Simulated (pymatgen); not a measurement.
# Reading strain from powder lines: Ba₃P₂S₈

Ba₃P₂S₈ in the trigonal space group P3̄m1, a = 6.700 Å and c = 8.752 Å (computed by DFT). Kinematic patterns for Co Kα radiation (1.7903 Å), computed for this cell and for copies with all axes scaled by −1.0 % and +0.5 %.

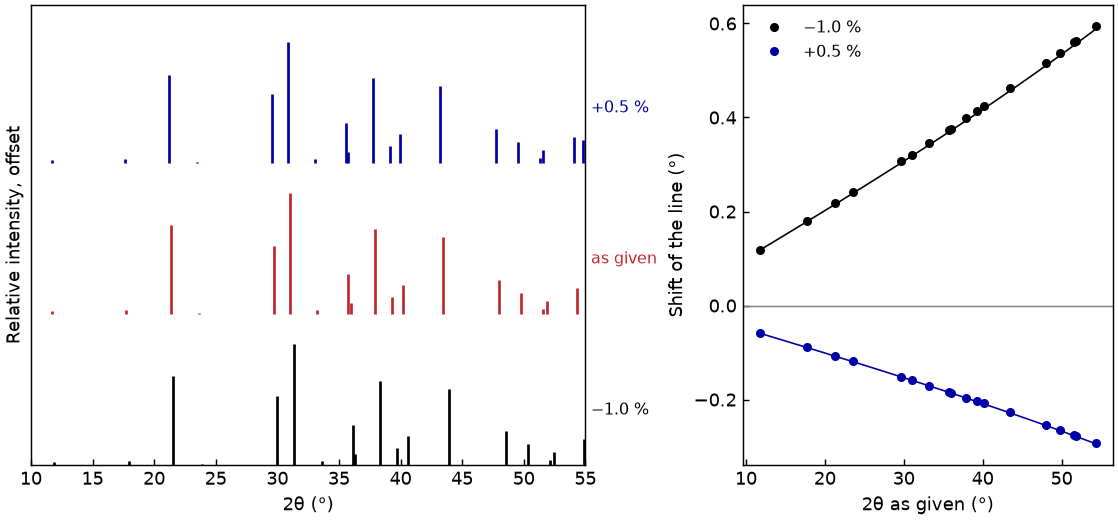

When every axis shrinks by 1.0 %, (001) at 11.74° moves by 0.12° and (212) at 54.33° by 0.59°. Differentiating Bragg's law gives Δ(2θ) = −2 tan θ · Δd/d (the curves on the right), so the same strain shifts lines at high angles most. That's why lattice constants are best taken from them. Whether Ba₃P₂S₈ takes this structure at room conditions isn't tested here.

What the underlying runs cost (pymatgen, X-ray powder pattern, Ba3P2S8): 3 runs, 1.1 s each, on 1 thread of Intel Xeon 6975P-C (Granite Rapids), shared host.
